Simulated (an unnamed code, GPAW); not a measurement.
# WSO (model structure) sheet: optical absorption

Wanted: the polarisability per area and the absorbance of a WSO (model structure) sheet. The structure is a model built here, which may or may not match a known phase. The cell is first relaxed with the unnamed code.

Method: DFT, PBE, plane-wave PAW (GPAW data sets), scalar-relativistic, RPA, optical limit, in GPAW 26.7.0.

**1. The structure**

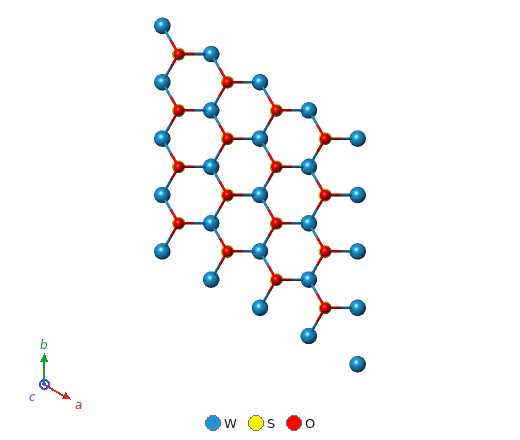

The starting structure, seen from above (tungsten blue, sulfur yellow, oxygen red). 4×4×1 cells are drawn. Bonds to atoms that aren't drawn are left out. Some periodic images of atoms are drawn too.

The cell holds 3 atoms: 1 W, 1 S and 1 O. Cell: a = 2.880 Å, b = 2.880 Å, c = 29.460 Å, α = 90.0°, β = 90.0°, γ = 120.0°. The S of the upper face replaced by O in a single layer of WS2. Vacuum lies along c. The height across the vacuum is the one that the program set for its solve, not the one typed.

As a file:

```cif
data_structure
_symmetry_space_group_name_H-M 'P 1'
_symmetry_Int_Tables_number 1
_cell_length_a 2.8800
_cell_length_b 2.8800
_cell_length_c 29.4603
_cell_angle_alpha 90.000
_cell_angle_beta 90.000
_cell_angle_gamma 120.000
_cell_volume 211.61
loop_
_atom_site_label
_atom_site_type_symbol
_atom_site_fract_x
_atom_site_fract_y
_atom_site_fract_z
_atom_site_occupancy
W1 W 0.00000 0.00000 0.32459 1
S2 S 0.33333 0.66667 0.27656 1
O3 O 0.33333 0.66667 0.37262 1
```

**2. Relaxation**

Spectra hang on bond lengths, so the cell is first brought to its minimum.

This step: DFT, PBE, plane-wave PAW, default files, scalar-relativistic, relaxation (unnamed code).

input.yaml reads:

```yaml
crystal:
  lattice:
    - [2.8799516066, 2.9e-09, 0.0]
    - [-1.4399758058, 2.4941112515, 0.0]
    - [0.0, 0.0, 19.125]
  atoms:
    - { symbol: W, position: [0.0, 0.0, 0.5] }
    - { symbol: S, position: [0.3333333333, 0.6666666667, 0.42600938] }
    - { symbol: O, position: [0.3333333333, 0.6666666667, 0.57399062] }
  periodic: [true, true, false]
kpoints:
  mp_grid: { grid: [9, 9, 1] }
scf:
  occupations: { method: fermi_dirac, width: 0.05 }
hamiltonian:
  xc: pbe
output:
  forces: true
  stress: true
relax:
  f_tol: 0.02
  max_steps: 50
  cell: {}
```

On the command line:

```bash
> dft run input.yaml --threads 1 --pin off --max-ram 4096MiB --backend cpu --events-out ev --progress --plain --runs-dir out
```

Numbers of over 12 decimals in the logs are rounded to 6 here.

Output:

```text
Warning: crystal.periodic: the lattice vector that does not repeat stood 0.000° off the slab's normal, 19.125 Å along it as the deck builds it. The run solves the slab on a vector along the normal, 29.460 Å long, with every atom where it was (on the deck's vector they left 16.29 Å outside them, and the widest stretch free of ions among them is 1.42 Å). A fractional position that the run reports is one of the run's ce [...]
crystal.periodic: the lattice vector that does not repeat stood 0.000° off the slab's normal, 19.125 Å along it as the deck builds it. The run solves the slab on a vector along the normal, 29.460 Å long, with every atom where it was (on the deck's vector they left 16.29 Å outside them, and the widest stretch free of ions among them is 1.42 Å). A fractional position that the run reports is one of the run's cell, which [...]
Engine: dft, aarch64-unknown-linux-gnu
Pseudopotentials: kind: paw
Pseudopotential: W, paw, valence charge 14, recommended cutoff 420 eV (normal), W.paw
Pseudopotential: S, paw, valence charge 6, recommended cutoff 420 eV (normal), S.paw
Pseudopotential: O, paw, valence charge 6, recommended cutoff 420 eV (normal), O.paw
Functional definition: PBE
  parameter kappa = 0.804
  parameter beta = 0.066725
  exchange = pbe_x(kappa = kappa, mu = beta*pi^2/3)
  correlation = pbe_c(beta = beta)
Crystal: 3 atoms, lattice volume = 211.611 Å³
Basis set: ecut = 420 eV, 4143 PW (Γ), exchange–correlation on 40×40×400 points (8 copies of the dense FFT grid, shifted against one another)
Bands: 17, of which v1, the nominal top of the filled ones, is band 13 counted from 1 (12 counted from 0)
Symmetry: 6 space group operations
Space group: P3m1 (ITA 156), of the structure as read, at distance tolerance 6.0e-5 Å
k-points: 12 of 81 (time reversal used)
Non-local potential: W, projectors of the file, l = 0: 3, l = 1: 2, l = 2: 2, l = 3: 1
Non-local potential: S, projectors of the file, l = 0: 2, l = 1: 2, l = 2: 2
Non-local potential: O, projectors of the file, l = 0: 2, l = 1: 2, l = 2: 1
PAW form: soft (Blöchl's): semilocal exchange-correlation on the pseudo side does not see the compensation charge
PAW one-centre angular grid: W, 590 points (default); XC on 64 Gauss nodes
PAW one-centre angular grid: S, 110 points (default); XC on 64 Gauss nodes
PAW one-centre angular grid: O, 110 points (default); XC on 64 Gauss nodes
Initial density: superposition of atomic densities (neutral atoms: chi_scale 0, normalization atom), corrected by the library's trained network
Initial wavefunctions: pseudopotential atomic-orbital guess
Functional: x = pbe(κ = 0.804, μ = 0.219515), c = pbe(β = 0.066725)
SCF iter   1: F=—  HF=-11854.254635 eV  |F-HF|=—  |Δ(HF+E_count)|=         —  Δρ=1.21e-2  dr2=1.43e0  ethr=1.77e-3  ⟨swp⟩=15.5  Hψ=2221  notcnv=0
preconditioner: auto → Resta (q_TF=auto, 1.924 Å⁻¹)  ε∞=2.1  [insulator: Δε(μ)=2.115 eV  Ē_g=10.315 eV  σ=0.050 eV  W_gap=1.00  n_scr=18 (ndim 8)  ℏωp=10.8 eV  f_vac=0.789  D(μ)=0.00/eV (n_scr^D=0)  ε∞_Penn≈2.1  vacuum switching on, ρ_ref=7.7e-3 e/Å³]
SCF iter   2: F=—  HF=-11854.647453 eV  |F-HF|=—  |Δ(HF+E_count)|=   3.93e-1  Δρ=2.65e-2  dr2=4.89e0  ethr=1.77e-3  ⟨swp⟩=5.8  Hψ=740  notcnv=0  recentre
SCF iter   3: F=—  HF=-11854.128324 eV  |F-HF|=—  |Δ(HF+E_count)|=   5.19e-1  Δρ=2.95e-3  dr2=1.04e-2  ethr=1.77e-3  ⟨swp⟩=4.8  Hψ=585  notcnv=0
SCF iter   4: F=—  HF=-11854.136923 eV  |F-HF|=—  |Δ(HF+E_count)|=   8.60e-3  Δρ=3.11e-3  dr2=4.47e-2  ethr=4.01e-5  ⟨swp⟩=4.2  Hψ=745  notcnv=0
SCF iter   5: F=—  HF=-11854.131993 eV  |F-HF|=—  |Δ(HF+E_count)|=   4.93e-3  Δρ=7.26e-4  dr2=5.89e-3  ethr=4.01e-5  ⟨swp⟩=3.0  Hψ=403  notcnv=0
SCF iter   6: F=—  HF=-11854.131549 eV  |F-HF|=—  |Δ(HF+E_count)|=   4.43e-4  Δρ=2.60e-4  dr2=3.52e-4  ethr=2.27e-5  ⟨swp⟩=2.2  Hψ=277  notcnv=0
SCF iter   7: F=—  HF=-11854.131562 eV  |F-HF|=—  |Δ(HF+E_count)|=   1.29e-5  Δρ=7.40e-5  dr2=5.53e-5  ethr=1.36e-6  ⟨swp⟩=3.6  Hψ=487  notcnv=0
SCF iter   8: F=—  HF=-11854.131518 eV  |F-HF|=—  |Δ(HF+E_count)|=   4.41e-5  Δρ=3.35e-5  dr2=5.40e-6  ethr=2.13e-7  ⟨swp⟩=3.6  Hψ=450  notcnv=0
SCF iter   9: F=—  HF=-11854.131517 eV  |F-HF|=—  |Δ(HF+E_count)|=   7.05e-7  Δρ=1.16e-5  dr2=4.16e-7  ethr=2.08e-8  ⟨swp⟩=2.7  Hψ=361  notcnv=0
SCF iter  10: F=-11854.131517 eV  HF=-11854.131517 eV  |F-HF|=9.53e-10  |Δ(HF+E_count)|=   3.19e-8  Δρ=1.13e-6  dr2=2.12e-9  ethr=3.85e-10  ⟨swp⟩=9.2  Hψ=1197  notcnv=0
SCF 1 converged in 10 iterations: F = -11854.131517 eV  dr2 = 2.12e-9
  greatest PAW one-centre occupation: 0.999 electrons in one spin orbital (limit 2), on the W atom at site 0 (counted from 0), in its partial waves of l = 0
relax step   1: F+E_penalty+E_count = -11854.13151721 eV  Δ(F+E_penalty+E_count) = +0.000e0 eV  max|allowed force component| = 1.122e1 eV/Å  Δτ_max = 0.0000 Å  P = +20.427 N/m  Ω = 211.611 Å³  fix = [c, alpha, beta]  reactions: c +0.000 N/m  (10 SCF iters, dr2 threshold 1.00e-7 eV, accepted)
Crystal: 3 atoms, lattice volume = 232.777 Å³
Basis set: ecut = 420 eV, 4455 PW (Γ), exchange–correlation on 40×40×400 points (8 copies of the dense FFT grid, shifted against one another)
Initial density: handed on by an earlier stage of this run
Initial wavefunctions: those handed on with the density
iter 1 solved again at ethr=2.05e-3 eV; its pass at ethr=3.10e-3 eV (dr2=5.33e-1 eV) is discarded
SCF iter   1: F=—  HF=-11855.736349 eV  |F-HF|=—  |Δ(HF+E_count)|=         —  Δρ=1.66e-2  dr2=5.33e-1  ethr=2.05e-3  ⟨swp⟩=1.2  Hψ=2300  notcnv=0
preconditioner: auto → none  [insulator: Δε(μ)=1.269 eV  Ē_g=10.268 eV  σ=0.050 eV  W_gap=1.00  n_scr=16 (ndim 8)  ℏωp=10.3 eV  f_vac=0.790  D(μ)=0.00/eV (n_scr^D=0)  ε∞_Penn≈2.0]
SCF iter   2: F=—  HF=-11855.700659 eV  |F-HF|=—  |Δ(HF+E_count)|=   3.57e-2  Δρ=1.13e-2  dr2=7.13e-1  ethr=2.05e-3  ⟨swp⟩=4.1  Hψ=525  notcnv=0
SCF iter   3: F=—  HF=-11855.644803 eV  |F-HF|=—  |Δ(HF+E_count)|=   5.59e-2  Δρ=5.45e-3  dr2=4.75e-1  ethr=2.05e-3  ⟨swp⟩=4.2  Hψ=515  notcnv=0
SCF iter   4: F=—  HF=-11855.601943 eV  |F-HF|=—  |Δ(HF+E_count)|=   4.29e-2  Δρ=3.55e-3  dr2=2.29e-2  ethr=1.83e-3  ⟨swp⟩=3.2  Hψ=323  notcnv=0
SCF iter   5: F=—  HF=-11855.599058 eV  |F-HF|=—  |Δ(HF+E_count)|=   2.88e-3  Δρ=1.98e-3  dr2=4.08e-3  ethr=8.80e-5  ⟨swp⟩=3.4  Hψ=516  notcnv=0
SCF iter   6: F=—  HF=-11855.599836 eV  |F-HF|=—  |Δ(HF+E_count)|=   7.78e-4  Δρ=5.76e-4  dr2=3.78e-4  ethr=1.57e-5  ⟨swp⟩=3.7  Hψ=457  notcnv=0
SCF iter   7: F=—  HF=-11855.599891 eV  |F-HF|=—  |Δ(HF+E_count)|=   5.46e-5  Δρ=1.84e-4  dr2=4.58e-5  ethr=1.45e-6  ⟨swp⟩=3.3  Hψ=404  notcnv=0
[...]
SCF iter   1: F=—  HF=-11855.674944 eV  |F-HF|=—  |Δ(HF+E_count)|=         —  Δρ=3.89e-3  dr2=2.98e-2  ethr=1.24e-4  ⟨swp⟩=3.6  Hψ=2079  notcnv=0
preconditioner: auto → none  [insulator: Δε(μ)=1.627 eV  Ē_g=10.068 eV  σ=0.050 eV  W_gap=1.00  n_scr=16 (ndim 8)  ℏωp=10.4 eV  f_vac=0.787  D(μ)=0.00/eV (n_scr^D=0)  ε∞_Penn≈2.1]
SCF iter   2: F=—  HF=-11855.667564 eV  |F-HF|=—  |Δ(HF+E_count)|=   7.38e-3  Δρ=1.55e-3  dr2=2.60e-2  ethr=1.15e-4  ⟨swp⟩=3.2  Hψ=461  notcnv=0
SCF iter   3: F=—  HF=-11855.676008 eV  |F-HF|=—  |Δ(HF+E_count)|=   8.44e-3  Δρ=2.52e-3  dr2=1.13e-1  ethr=9.98e-5  ⟨swp⟩=4.2  Hψ=482  notcnv=0  recentre
SCF iter   4: F=—  HF=-11855.664981 eV  |F-HF|=—  |Δ(HF+E_count)|=   1.10e-2  Δρ=6.82e-4  dr2=3.26e-4  ethr=9.98e-5  ⟨swp⟩=3.6  Hψ=445  notcnv=0
SCF iter   5: F=—  HF=-11855.665051 eV  |F-HF|=—  |Δ(HF+E_count)|=   7.00e-5  Δρ=1.76e-4  dr2=1.07e-4  ethr=1.25e-6  ⟨swp⟩=4.6  Hψ=551  notcnv=0
SCF iter   6: F=—  HF=-11855.664985 eV  |F-HF|=—  |Δ(HF+E_count)|=   6.56e-5  Δρ=9.63e-5  dr2=2.72e-5  ethr=4.13e-7  ⟨swp⟩=3.3  Hψ=376  notcnv=0
SCF iter   7: F=—  HF=-11855.664982 eV  |F-HF|=—  |Δ(HF+E_count)|=   3.71e-6  Δρ=4.59e-5  dr2=2.06e-6  ethr=1.05e-7  ⟨swp⟩=2.8  Hψ=341  notcnv=0
SCF iter   8: F=—  HF=-11855.664982 eV  |F-HF|=—  |Δ(HF+E_count)|=   2.13e-7  Δρ=9.41e-6  dr2=3.61e-7  ethr=7.92e-9  ⟨swp⟩=3.0  Hψ=440  notcnv=0
SCF iter   9: F=-11855.664982 eV  HF=-11855.664982 eV  |F-HF|=1.79e-8  |Δ(HF+E_count)|=   6.81e-8  Δρ=2.43e-6  dr2=2.15e-8  ethr=1.15e-9  ⟨swp⟩=7.7  Hψ=1013  notcnv=0
SCF 3 converged in 9 iterations: F = -11855.664982 eV  dr2 = 2.15e-8
relax step   3: F+E_penalty+E_count = -11855.66498187 eV  Δ(F+E_penalty+E_count) = -6.512e-2 eV  max|allowed force component| = 1.430e-1 eV/Å  Δτ_max = 0.0591 Å  P = +0.161 N/m  Ω = 229.392 Å³  energy of the carried Pulay correction = -7.031e-3 eV  fix = [c, alpha, beta]  reactions: c +0.000 N/m  (9 SCF iters, dr2 threshold 3.00e-7 eV, accepted)
[...]
relax step   4: F+E_penalty+E_count = -11855.66534109 eV  Δ(F+E_penalty+E_count) = -3.592e-4 eV  max|allowed force component| = 1.052e-2 eV/Å  Δτ_max = 0.0059 Å  P = -0.140 N/m  Ω = 230.176 Å³  energy of the carried Pulay correction = -7.328e-3 eV  fix = [c, alpha, beta]  reactions: c -0.000 N/m  (6 SCF iters, dr2 threshold 3.00e-7 eV, accepted)
[...]
relax step   5: F+E_penalty+E_count = -11855.66543612 eV  Δ(F+E_penalty+E_count) = -9.503e-5 eV  max|allowed force component| = 6.401e-3 eV/Å  Δτ_max = 0.0002 Å  P = -0.032 N/m  Ω = 230.003 Å³  energy of the carried Pulay correction = -7.262e-3 eV  fix = [c, alpha, beta]  reactions: c -0.000 N/m  (6 SCF iters, dr2 threshold 2.97e-8 eV, accepted)
[...]
relax step   6: F+E_penalty+E_count = -11855.67706875 eV  Δ(F+E_penalty+E_count) = -1.163e-2 eV  max|allowed force component| = 7.177e-3 eV/Å  Δτ_max = 0.0000 Å  P = +0.230 N/m  Ω = 230.003 Å³  fix = [c, alpha, beta]  reactions: c +0.000 N/m  stress off target by 2.30e-1 N/m on what of the cell is left free  SCF on the basis re-selected at this cell (its energy is not comparable with the rows above)  (11 SCF iters)
[...]
relax step   7: F+E_penalty+E_count = -11855.67702948 eV  Δ(F+E_penalty+E_count) = +3.927e-5 eV  max|allowed force component| = 5.948e-4 eV/Å  Δτ_max = 0.0011 Å  P = +0.016 N/m  Ω = 230.410 Å³  energy of the carried Pulay correction = -1.497e-4 eV  fix = [c, alpha, beta]  reactions: c +0.000 N/m  (6 SCF iters, dr2 threshold 8.04e-8 eV, accepted)
iter 1 solved again at ethr=2.43e-7 eV; its pass at ethr=3.10e-3 eV (dr2=6.31e-5 eV) is discarded
SCF iter   1: F=—  HF=-11855.677098 eV  |F-HF|=—  |Δ(HF+E_count)|=         —  Δρ=1.48e-5  dr2=4.08e-8  ethr=2.43e-7  ⟨swp⟩=7.0  Hψ=3220  notcnv=0
eigensolver tolerance schedule: the retry pair's looser diagonalisation over-reported the residual by 1543.89 of it (diagonalisation noise at 0.14 of the residual, at the tolerance the schedule requests for it); recorded, not acted on — ethr = c·dr2/N_el stays at c = 1.0e-1
preconditioner: auto → none  [insulator: Δε(μ)=1.552 eV  Ē_g=10.041 eV  σ=0.050 eV  W_gap=1.00  n_scr=16 (ndim 8)  ℏωp=10.4 eV  f_vac=0.788  D(μ)=0.00/eV (n_scr^D=0)  ε∞_Penn≈2.1]
SCF iter   2: F=—  HF=-11855.677159 eV  |F-HF|=—  |Δ(HF+E_count)|=   6.11e-5  Δρ=8.00e-6  dr2=1.65e-7  ethr=1.57e-10  ⟨swp⟩=5.8  Hψ=729  notcnv=0
SCF iter   3: F=—  HF=-11855.677176 eV  |F-HF|=—  |Δ(HF+E_count)|=   1.62e-5  Δρ=6.69e-6  dr2=1.98e-7  ethr=1.57e-10  ⟨swp⟩=4.6  Hψ=471  notcnv=0
SCF iter   4: F=—  HF=-11855.677197 eV  |F-HF|=—  |Δ(HF+E_count)|=   2.16e-5  Δρ=3.63e-6  dr2=1.46e-8  ethr=1.57e-10  ⟨swp⟩=3.2  Hψ=319  notcnv=0
SCF iter   5: F=—  HF=-11855.677210 eV  |F-HF|=—  |Δ(HF+E_count)|=   1.30e-5  Δρ=1.27e-6  dr2=5.64e-10  ethr=5.60e-11  ⟨swp⟩=3.5  Hψ=379  notcnv=0
SCF iter   6: F=—  HF=-11855.677214 eV  |F-HF|=—  |Δ(HF+E_count)|=   4.12e-6  Δρ=4.20e-7  dr2=5.17e-11  ethr=2.17e-12  ⟨swp⟩=4.4  Hψ=527  notcnv=0
SCF iter   7: F=-11855.677215 eV  HF=-11855.677215 eV  |F-HF|=1.14e-7  |Δ(HF+E_count)|=   9.24e-7  Δρ=9.60e-8  dr2=9.02e-12  ethr=1.00e-12  ⟨swp⟩=12.8  Hψ=1552  notcnv=0
SCF 8 converged in 7 iterations: F = -11855.677215 eV  dr2 = 9.02e-12
relax step   8: F+E_penalty+E_count = -11855.67721534 eV  Δ(F+E_penalty+E_count) = -1.859e-4 eV  max|allowed force component| = 6.500e-4 eV/Å  Δτ_max = 0.0000 Å  P = +0.018 N/m  Ω = 230.410 Å³  fix = [c, alpha, beta]  reactions: c +0.000 N/m  stress off target by 1.75e-2 N/m on what of the cell is left free  SCF on the basis re-selected at this cell (its energy is not comparable with the rows above)  (7 SCF iters)
basis re-selected at this cell: Δ(F+E_penalty+E_count) = -1.859e-4 eV, ΔP = +0.001 N/m vs the last step (what re-selecting the basis moved, of the pressure what is left beyond the Pulay correction that the steps carried, after the strain that the cell walked since its last selection, with what the two solves' SCF thresholds leave and, on support functions, any second-order correction that the steps lacked; it is no m [...]
SCF converged after 7 iterations
Free energy (F): -11855.677215 eV
Harris-Foulkes:  -11855.677215 eV  (|F-HF|=1.14e-7)
Internal energy: -11855.677215 eV  (E = F + TS)
E sigma→0 (E₀):  -11855.677215 eV
Entropy (-TS):   -0.000000 eV (-0.000 meV/atom)
Fermi energy:    -4.855308 eV
--- Per-component energies (eV) ---
  E_band       = -656.008937
  E_kinetic    = 732.640140
  E_local      = -49172.338095  (includes V_loc(G=0)·N_el)
  E_nonlocal   = 76.056020
  E_hartree    = 24146.641452
  E_xc         = -438.077956
  E_vxc        = -420.693563  (∫ρ·V_xc dr)
  E_paw        = -9320.191461  (= ΣΔE_a)
  E_vpaw       = -164.958807  (= ΣTr[D̂ρ^β])
  E_aug_tail   = 0.002362  (compensation charges beyond the density's cutoff)
  E_ewald      = 22119.590324
  E_smearing   = -0.000000  (= −TS)
  E_closure    = -0.000000  (closes the sum)
  Σ components = -11855.677215   (vs F -11855.677215, Δ=0.00e0)
--- Forces (eV/Å), atoms counted from 1 ---
  atom   1  W     -0.00000000    -0.00000000    -0.00037107
  atom   2  S     -0.00000000    -0.00000000     0.00064996
  atom   3  O     -0.00000000     0.00000000    -0.00027902
  max |Σ_I F_I| component: 1.30e-7 eV/Å
--- 2D stress c σ (N/m, compression-positive) ---
        0.017537      -0.000000       0.000000
       -0.000000       0.017537      -0.000000
        0.000000      -0.000000       0.000000
  P = ½ c Tr σ = 0.0175 N/m
--- Relaxed structure (6 steps of the walk, 6 accepted, 2 SCFs on fresh bases) ---
  F+E_penalty+E_count = -11855.67721534 eV   max|allowed force component| = 6.500e-4 eV/Å   (the final SCF, on the basis selected at the relaxed cell)
  cell:  # Å, volume = 230.4102 Å³
    - [3.005157, 3.0191641659438577e-9, 0]
    - [-1.502578, 2.602542, 0]
    - [0, 0, 29.46028243]
  atoms:
    - { symbol: W, position: [2.668080997156827e-17, 5.1352432735995534e-17, 0.329897] }
    - { symbol: S, position: [0.333333, 0.666667, 0.274403] }
    - { symbol: O, position: [0.333333, 0.666667, 0.369468] }
```

The job ended after 41 s (1 thread of Arm Neoverse V1, shared host; peak memory 0.38 GiB).

With the open boundary the program solves in a cell lengthened to 29.5 Å along the normal; volumes below are of that cell.

The steps of the relaxation:

```csv
step,energy less that of the first step (eV),largest force component (eV/Å),volume (Å³)
1,0.0000,11.2222,211.61
2,-1.4683,1.6132,232.78
3,-1.5335,0.1429,229.39
4,-1.5338,0.0105,230.18
5,-1.5339,0.0064,230.00
6*,-1.5456,0.0072,230.00
7,-1.5455,0.0006,230.41
8*,-1.5457,0.0006,230.41
```

Relaxation steps marked * repeat the geometry before them on a plane-wave basis chosen anew for their cell, so energy and pressure can jump there.

Forces are held to the 6 operations that the run works with; a distortion that breaks them can't arise in this run.

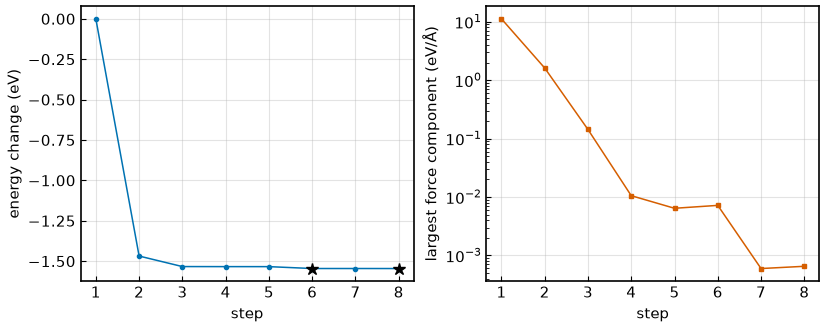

Energy and largest force along the relaxation. Stars mark steps on a basis chosen anew.

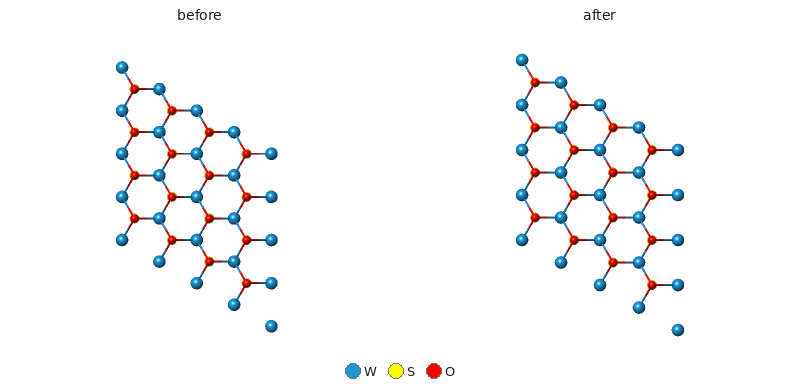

Before and after, at one scale. Bonds to atoms that aren't drawn are left out.

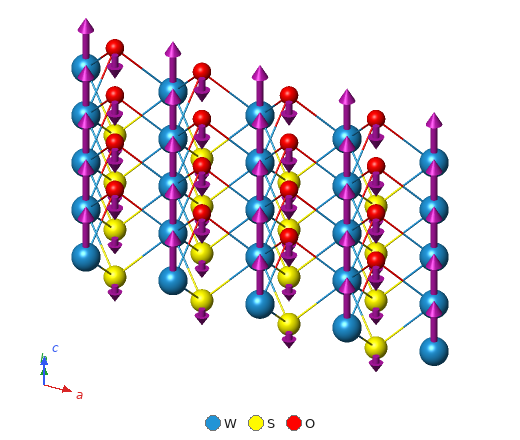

Displacements in the relaxation, exaggerated, measured against the changing cell; the longest in the cell stands for 0.16 Å. Bonds to atoms that aren't drawn are left out. 4×4×1 cells are drawn. Some periodic images of atoms are drawn too.

```csv
cell as run,before,after,change
a (Å),2.880,3.005,+4.3 %
b (Å),2.880,3.005,+4.3 %
```

The atoms that moved most (Å, along periodic axes as changes of fractional coordinates times the final cell, across vacuum about the mean position):

```csv
atom,dx,dy,dz,length
W1,0.000,0.000,0.156,0.156
O3,0.000,0.000,-0.093,0.093
S2,0.000,0.000,-0.063,0.063
```

The relaxed structure:

```xyz
3
Lattice="3.0052 0.0000 0.0000 -1.5026 2.6025 0.0000 0.0000 0.0000 29.4603" Properties=species:S:1:pos:R:3
W     0.0000    0.0000    9.7189
S     0.0000    1.7350    8.0840
O     0.0000    1.7350   10.8846
```

The relaxation ends with a largest force component of 6.5e-4 eV/Å.

(Part 1 of 2 ends here.)

[Machine, clock and banner lines and Python warnings are left out of the logs.]

[Logs are printed without paths, hosts, clocks, repeated set-up lines and the standing remarks that a program may print on its own settings, such as how far it seeks lower states.]

[Hosts, paths, dates, database ids (printed as entryN), source tags and the programs' standing remarks are cut or masked in the printed files.]
